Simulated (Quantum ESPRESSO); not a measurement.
# Angle-resolved view of the (110) face of bcc W (8-atom slab), part 4 of 5

Wanted: the bands by layer, the work function or ionisation potential, and valence spectra of the (110) face of bcc W (8-atom slab). Spin–orbit coupling is left out of the bands unless a step names it.

From the literature, measured:
- Work function, clean W(110), literature thermionic value: 5.25 eV (thermionic emission (literature); single crystal used for calibration; Literature thermionic value used here to calibrate the spectrometer). Quoted in “Viable thermionic emission from graphene-covered metals”, 2012, arxiv:1204.5260.
- Band energy, binding energy below Fermi level of the linear surface-band crossing at kx = 0.80 A^-1, ky = 0 (a figure caption prints 0.84 eV instead): 0.96 eV (spin-resolved time-of-flight momentum microscopy (ARPES); clean W(110) single-crystal surface; Paper is inconsistent: a figure caption reportedly prints 0.84 eV for this crossing; described as an anomalous surface resonance.). “Spin texture of time-reversal symmetry invariant surface states on W(110)”, 2016, pmc:4942615.
- Relaxation, clean W(110), change of first interlayer spacing d12: -3.1 % (earlier experiment quoted in table; clean W(110) surface; quoted from earlier experiment; caption says percentage is of the bulk lattice constant, not explicitly of the interlayer spacing). Quoted in “Strain relaxation in small adsorbate islands: O on W(110)”, 2008, arxiv:0804.3953.

Quantum ESPRESSO 7.5; DFT, PBEsol, plane waves, ultrasoft GBRV pseudopotentials, scalar-relativistic.

So far, work function, upper face (eV): step 4 (planar potential and vacuum level) 4.92.

## (5) Projected DOS and spectra (continued)

Shapes are the site's partial DOS without matrix elements, which overweights lines from ligand s bands. Intensity, W L-beta5 against emission energy less the core level's binding energy, zero at the Fermi level; read off at these points:

| emission energy less the core level's binding energy (eV) | intensity, W L-beta5 (% of the unpolarised maximum) |
| --- | --- |
| -11.0 | 12.8 |
| -10.0 | 16.6 |
| -9.0 | 22.3 |
| -8.0 | 30.8 |
| -7.0 | 43.4 |
| -6.0 | 59.9 |
| -5.0 | 77.6 |
| -4.0 | 92.4 |
| -3.0 | 99.8 |
| -2.8 | 100.0 |
| -2.0 | 95.6 |
| -1.0 | 80.4 |
| 0.0 | 60.7 |
| 1.0 | 43.0 |

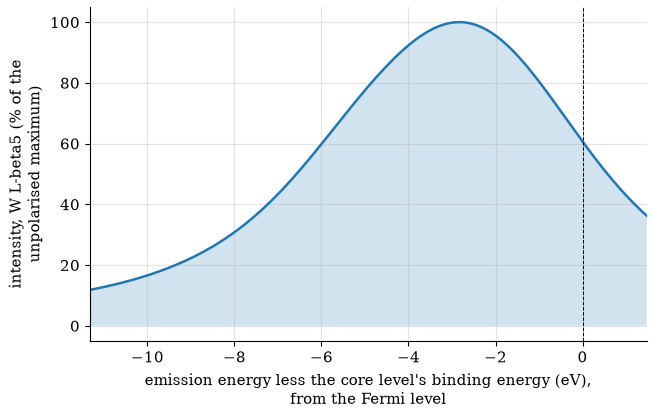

Intensity, W L-beta5, plotted against emission energy less the core level's binding energy.

Recipe: projected DOS times atomic cross section and asymmetry factor (unpolarised light, 90° from the beam), occupied states only, Fermi edge at 300 K, a Lorentzian width of 0.2 eV growing by 0.03 eV per eV of binding energy, and a resolution of 0.1 eV. Each atom is damped by exp[−depth/(λ cos θ)], θ = 60° from the normal, λ from the universal curve. Curves are cut 10 eV under the photon energy, above any shell that the free atom's threshold puts out of reach, or at the lower edge of the window: 11.2 eV at 21.2 eV, 11.4 eV at 100 eV, 11.4 eV at 1486.7 eV, 11.4 eV at 2150 eV and 11.4 eV at 5950 eV. Matrix elements of the solid and inelastic losses aren't modelled, nor non-dipole terms, which matter above 3 keV.

How the area divides among the shells (%):

| shell | 21.2 eV | 100 eV | 1486.7 eV | 2150 eV | 5950 eV |
| --- | --- | --- | --- | --- | --- |
| W 5d | 98.7 | 98.1 | 96.8 | 96.3 | 92.1 |
| W 6s | 0.1 | 1.2 | 1.8 | 2.1 | 4.7 |
| W 6p | 1.2 | 0.7 | 1.4 | 1.6 | 3.2 |

At the Fermi level the DOS is 5.33 states/eV a cell, and on the broadened curves W 5d holds 79 % of the total there.

## (6) Bands by layer

The bands are solved at chosen points on the fixed potential, and their plane-wave coefficients give each state's share by layer.

Input file bands.in:

```
&control
  calculation = 'bands'
  prefix = 'pes'
  outdir = './tmp'
  pseudo_dir = './pp'
  verbosity = 'high'
/
&system
  ibrav = 0
  nat = 8
  ntyp = 1
  ecutwfc = 40.0
  ecutrho = 200.0
  occupations = 'smearing'
  nbnd = 65
  smearing = 'fd'
  degauss = 0.00367
/
&electrons
  conv_thr = 4.8e-08
  mixing_beta = 0.3
  electron_maxstep = 120
  mixing_mode = 'local-TF'
  diago_full_acc = .true.
/
ATOMIC_SPECIES
W 183.8400 w_pbesol_v1.2.uspp.F.UPF
CELL_PARAMETERS angstrom
 3.164999890 0.000000000 0.000000000
 1.582499940 2.237993580 0.000000000
 0.000000000 0.000000000 29.665949060
ATOMIC_POSITIONS crystal
W 0.000000000 0.000000000 0.761091070
W 0.500000000 0.000000000 0.688708030
W 0.000000000 0.000000000 0.613411410
W 0.500000000 0.000000000 0.537719890
W 0.000000000 0.000000000 0.462280110
W 0.500000000 0.000000000 0.386588590
W 0.000000000 0.000000000 0.311291970
W 0.500000000 0.000000000 0.238908930
K_POINTS crystal
38
 0.50000000 0.00000000 0.00000000 1
 0.45000000 0.00000000 0.00000000 1
 0.40000000 0.00000000 0.00000000 1
 0.35000000 0.00000000 0.00000000 1
 0.30000000 0.00000000 0.00000000 1
 0.25000000 0.00000000 0.00000000 1
 ! [... 30 more points ...]
 0.44444444 -0.44444444 0.00000000 1
 0.47222222 -0.47222222 0.00000000 1
```

The run is started by

```sh
$ OMP_NUM_THREADS=1 mpirun -n 4 pw.x -nk 4 -in bands.in > bands.out
```

The log of the run:

```text
[banner, memory and clock lines left out]
Program PWSCF v.7.5 starts

          URL

     Atomic positions and unit cell read from directory:
     ./tmp/pes.save/

     Message from routine setup:
     using ibrav=0 with symmetry is DISCOURAGED, use correct ibrav instead

     G-vector sticks info

     bravais-lattice index     =            0
     lattice parameter (alat)  =       5.9810  a.u.
     unit-cell volume          =    1418.0364 (a.u.)^3
     number of atoms/cell      =            8
     number of atomic types    =            1
     number of electrons       =       112.00
     number of Kohn-Sham states=           65
     kinetic-energy cutoff     =      40.0000  Ry
     charge density cutoff     =     200.0000  Ry
     Exchange-correlation= SLA  PW   PSX  PSC
                           (   1   4  10   8   0   0   0)

     celldm(1)=   5.980983  celldm(2)=   0.000000  celldm(3)=   0.000000
     celldm(4)=   0.000000  celldm(5)=   0.000000  celldm(6)=   0.000000

     crystal axes: (cart. coord. in units of alat)
               a(1) = (   1.000000   0.000000   0.000000 )
               a(2) = (   0.500000   0.707107   0.000000 )
               a(3) = (   0.000000   0.000000   9.373128 )

     reciprocal axes: (cart. coord. in units 2 pi/alat)
               b(1) = (  1.000000 -0.707107  0.000000 )
               b(2) = (  0.000000  1.414213  0.000000 )
               b(3) = (  0.000000  0.000000  0.106688 )

     PseudoPot. # 1 for W  read from file:
     ./pp/w_pbesol_v1.2.uspp.F.UPF
     Pseudo is Ultrasoft + core correction, Zval = 14.0
     Generated by new atomic code, or converted to UPF format
     Using radial grid of  923 points,  8 beta functions with:
                l(1) =   0
                l(2) =   0
                l(3) =   0
                l(4) =   1
                l(5) =   1
                l(6) =   2
                l(7) =   2
                l(8) =   3
     Q(r) pseudized with  6 coefficients,  rinner =    1.350   1.350   1.350
                                                       1.350   1.350   1.350
                                                       1.350

     atomic species   valence    mass     pseudopotential
     W                14.00   183.84000     W ( 1.00)

      8 Sym. Ops., with inversion, found ( 4 have fractional translation)

                                    s                        frac. trans.

      isym =  1     identity

 cryst.   s( 1) = (     1          0          0      )
                  (     0          1          0      )
                  (     0          0          1      )

 cart.    s( 1) = (  1.0000000  0.0000000  0.0000000 )
                  (  0.0000000  1.0000000  0.0000000 )
                  (  0.0000000  0.0000000  1.0000000 )

      isym =  2     180 deg rotation - cart. axis [0,0,1]

 cryst.   s( 2) = (    -1          0          0      )
                  (     0         -1          0      )
                  (     0          0          1      )

 cart.    s( 2) = ( -1.0000000 -0.0000000  0.0000000 )
                  (  0.0000000 -1.0000000  0.0000000 )
                  (  0.0000000  0.0000000  1.0000000 )

      isym =  3     180 deg rotation - cart. axis [0,1,0]

 cryst.   s( 3) = (    -1          0          0      )    f =(  0.5000000 )
                  (    -1          1          0      )       (  0.0000000 )
                  (     0          0         -1      )       (  0.0000000 )

 cart.    s( 3) = ( -1.0000000 -0.0000000  0.0000000 )    f =(  0.5000000 )
                  (  0.0000000  1.0000000  0.0000000 )       (  0.0000000 )
                  (  0.0000000  0.0000000 -1.0000000 )       (  0.0000000 )

      isym =  4     180 deg rotation - cart. axis [1,0,0]

 cryst.   s( 4) = (     1          0          0      )    f =( -0.5000000 )
                  (     1         -1          0      )       (  0.0000000 )
                  (     0          0         -1      )       (  0.0000000 )

 cart.    s( 4) = (  1.0000000  0.0000000  0.0000000 )    f =( -0.5000000 )
                  (  0.0000000 -1.0000000  0.0000000 )       (  0.0000000 )
                  (  0.0000000  0.0000000 -1.0000000 )       (  0.0000000 )

      isym =  5     inversion

 cryst.   s( 5) = (    -1          0          0      )    f =(  0.5000000 )
                  (     0         -1          0      )       (  0.0000000 )
                  (     0          0         -1      )       (  0.0000000 )

 cart.    s( 5) = ( -1.0000000 -0.0000000  0.0000000 )    f =(  0.5000000 )
                  (  0.0000000 -1.0000000  0.0000000 )       (  0.0000000 )
                  (  0.0000000  0.0000000 -1.0000000 )       (  0.0000000 )

      isym =  6     inv. 180 deg rotation - cart. axis [0,0,1]

 cryst.   s( 6) = (     1          0          0      )    f =( -0.5000000 )
                  (     0          1          0      )       (  0.0000000 )
                  (     0          0         -1      )       (  0.0000000 )

 cart.    s( 6) = (  1.0000000  0.0000000  0.0000000 )    f =( -0.5000000 )
                  (  0.0000000  1.0000000  0.0000000 )       (  0.0000000 )
                  (  0.0000000  0.0000000 -1.0000000 )       (  0.0000000 )

      isym =  7     inv. 180 deg rotation - cart. axis [0,1,0]

 cryst.   s( 7) = (     1          0          0      )
                  (     1         -1          0      )
[...]
k(    6) = (   0.2500000  -0.1767766   0.0000000), wk =   0.0526316
        k(    7) = (   0.2000000  -0.1414213   0.0000000), wk =   0.0526316
        k(    8) = (   0.1500000  -0.1060660   0.0000000), wk =   0.0526316
        k(    9) = (   0.1000000  -0.0707107   0.0000000), wk =   0.0526316
        k(   10) = (   0.0500000  -0.0353553   0.0000000), wk =   0.0526316
[...]
cryst. coord.
[...]
k(   34) = (   0.3611111  -0.3611111   0.0000000), wk =   0.0526316
        k(   35) = (   0.3888889  -0.3888889   0.0000000), wk =   0.0526316
        k(   36) = (   0.4166667  -0.4166667   0.0000000), wk =   0.0526316
        k(   37) = (   0.4444444  -0.4444444   0.0000000), wk =   0.0526316
        k(   38) = (   0.4722222  -0.4722222   0.0000000), wk =   0.0526316

     Dense  grid:    67727 G-vectors     FFT dimensions: (  30,  24, 256)

     Smooth grid:    48413 G-vectors     FFT dimensions: (  30,  24, 225)

     Dynamical RAM for                 wfc:       6.01 MB

     Dynamical RAM for     wfc (w. buffer):       6.01 MB

     Dynamical RAM for           str. fact:       1.03 MB

     Dynamical RAM for           local pot:       0.00 MB

     Dynamical RAM for          nlocal pot:      19.23 MB

     Dynamical RAM for                qrad:       2.73 MB

     Dynamical RAM for          rho,v,vnew:       7.32 MB

     Dynamical RAM for           G-vectors:       4.24 MB

     Dynamical RAM for          h,s,v(r/c):       0.77 MB

     Dynamical RAM for          <psi|beta>:       0.21 MB

     Dynamical RAM for                 psi:      12.02 MB

     Dynamical RAM for                hpsi:      12.02 MB

     Dynamical RAM for                spsi:      12.02 MB

     Dynamical RAM for      wfcinit/wfcrot:      12.11 MB

     Dynamical RAM for           addusdens:     100.50 MB

     The potential is recalculated from file :
     ./tmp/pes.save/charge-density

     negative rho (up, down):  5.114E-01 0.000E+00
     Starting wfcs are  104 randomized atomic wfcs

     Band Structure Calculation
     Davidson diagonalization with overlap

     Computing kpt #:     1  of    10 on this pool

     Computing kpt #:     2  of    10 on this pool

     Computing kpt #:     3  of    10 on this pool

     Computing kpt #:     4  of    10 on this pool

     Computing kpt #:     5  of    10 on this pool

     Computing kpt #:     6  of    10 on this pool
     c_bands:  1 eigenvalues not converged

     Computing kpt #:     7  of    10 on this pool

     Computing kpt #:     8  of    10 on this pool

     Computing kpt #:     9  of    10 on this pool

     Computing kpt #:    10  of    10 on this pool

     ethr =  4.29E-11,  avg # of iterations = 66.3

     End of band structure calculation

          k = 0.5000-0.3536 0.0000 (  6048 PWs)   bands (ev):

   -62.3671 -62.3671 -62.3574 -62.3574 -62.3474 -62.3474 -62.2142 -62.2142
   -27.3346 -27.3346 -27.2750 -27.2750 -27.1783 -27.1783 -26.9784 -26.9784
   -26.5735 -26.5735 -26.5128 -26.5128 -26.4743 -26.4743 -26.4223 -26.4223
   -26.1687 -26.1687 -26.1178 -26.1178 -26.0749 -26.0749 -25.9080 -25.9080
     5.4964   5.4964   5.8146   5.8146   6.3549   6.3549   6.9977   6.9977
     8.1423   8.1423   8.2634   8.2634   8.5313   8.5313   8.7222   8.7222
     9.7938   9.7938  10.5583  10.5583  11.5748  11.5748  12.6606  12.6606
    13.5051  13.5051  13.6034  13.6034  13.7365  13.7365  13.8924  13.8924
    14.4444

          k = 0.4500-0.3182 0.0000 (  6084 PWs)   bands (ev):

   -62.3758 -62.3674 -62.3600 -62.3578 -62.3469 -62.3468 -62.2154 -62.2154
   -27.3227 -27.3098 -27.2735 -27.2405 -27.1789 -27.1395 -26.9663 -26.9601
[...]
14.3257

          k = 0.4000-0.2828 0.0000 (  6104 PWs)   bands (ev):

[...]
14.0947

          k = 0.3500-0.2475 0.0000 (  6092 PWs)   bands (ev):

[...]
14.0407

          k = 0.3000-0.2121 0.0000 (  6082 PWs)   bands (ev):

[...]
13.7954

          k = 0.2500-0.1768 0.0000 (  6067 PWs)   bands (ev):

[...]
13.5247

          k = 0.2000-0.1414 0.0000 (  6060 PWs)   bands (ev):

[...]
13.2766

          k = 0.1500-0.1061 0.0000 (  6042 PWs)   bands (ev):

[...]
13.3387

          k = 0.1000-0.0707 0.0000 (  6031 PWs)   bands (ev):

[...]
13.3624

          k = 0.0500-0.0354 0.0000 (  6021 PWs)   bands (ev):

[...]
k = 0.0000 0.0000 0.0000 (  6023 PWs)   bands (ev):

[...]
k = 0.0000 0.0707 0.0000 (  6027 PWs)   bands (ev):

[...]
k = 0.0000 0.1414 0.0000 (  6025 PWs)   bands (ev):

[...]
k = 0.0000 0.2121 0.0000 (  6033 PWs)   bands (ev):

[...]
k = 0.0000 0.2828 0.0000 (  5997 PWs)   bands (ev):

[...]
k = 0.0000 0.3536 0.0000 (  5999 PWs)   bands (ev):

[...]
k = 0.0000 0.4243 0.0000 (  6000 PWs)   bands (ev):

[...]
k = 0.0000 0.4950 0.0000 (  6034 PWs)   bands (ev):

[...]
k = 0.0000 0.5657 0.0000 (  6032 PWs)   bands (ev):

[...]
k = 0.0000 0.6364 0.0000 (  6048 PWs)   bands (ev):

[...]
k = 0.0000 0.7071 0.0000 (  6058 PWs)   bands (ev):

[...]
k = 0.3611-0.7660 0.0000 (  6055 PWs)   bands (ev):

[...]
14.6150

          k = 0.3889-0.8250 0.0000 (  6061 PWs)   bands (ev):

[...]
14.5831

          k = 0.4167-0.8839 0.0000 (  6060 PWs)   bands (ev):

[...]
14.5065

          k = 0.4444-0.9428 0.0000 (  6060 PWs)   bands (ev):

[...]
14.3729

          k = 0.4722-1.0017 0.0000 (  6073 PWs)   bands (ev):

[...]
-26.1972 -26.1868 -26.1375 -26.1363 -26.0933 -26.0904 -25.9311 -25.9307
     5.5842   5.5953   5.8888   5.9254   6.4126   6.4854   7.0850   7.1199
     8.1197   8.1507   8.2440   8.3581   8.5954   8.6323   8.6863   8.8208
     9.7021   9.8113  10.3879  10.4704  11.2878  11.4699  12.3223  12.4885
    13.0254  13.0959  13.2748  13.5239  13.8304  13.9749  14.0348  14.0524
    14.3190

     XML data file, pseudopotentials, collected wavefunctions

                                        0.00s GPU  (     662 calls)
```

Wall time 2 min (4 MPI ranks of Intel Xeon at 2.70GHz, shared host).

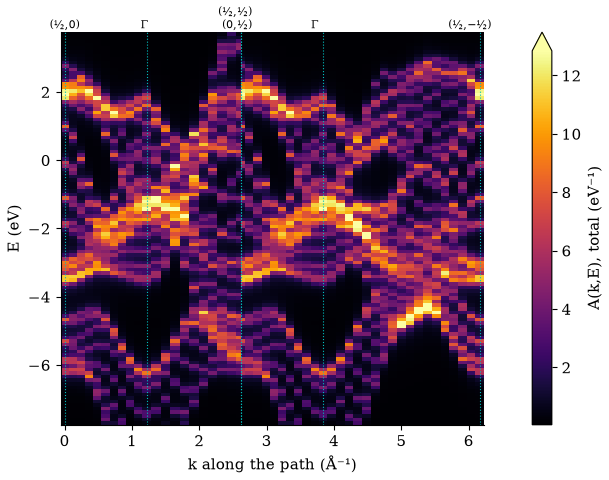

A(k,E), total over k along the path and E. Zero: Fermi level.

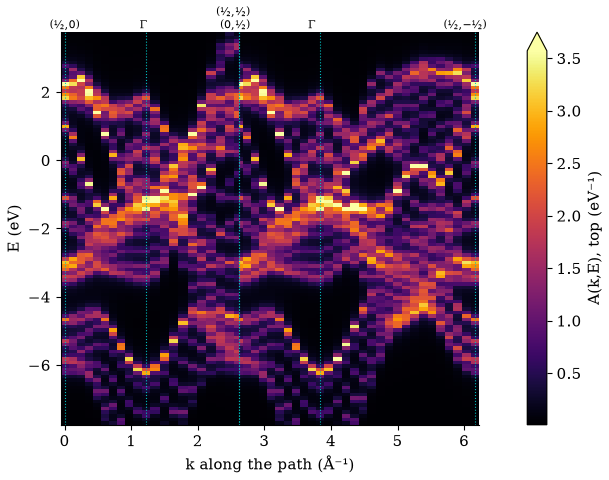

A(k,E), top over k along the path and E. Zero: Fermi level.

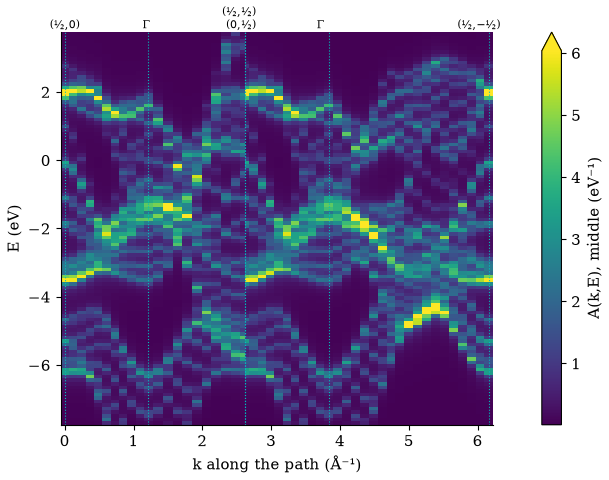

A(k,E), middle over k along the path and E. Zero: Fermi level.

(Part 4 of 5 ends here.)

[Logs are printed without paths, hosts, clocks, repeated set-up lines and the standing remarks that a program may print on its own settings, such as how far it seeks lower states.]

[Hosts, paths, dates, database ids (printed as entryN), source tags and the programs' standing remarks are cut or masked in the printed files.]

[Maps of the electrostatic potential energy from the unnamed code leave out the sawtooth potential of an applied field or a dipole correction, so their vacuum need not be flat; work functions include it.]
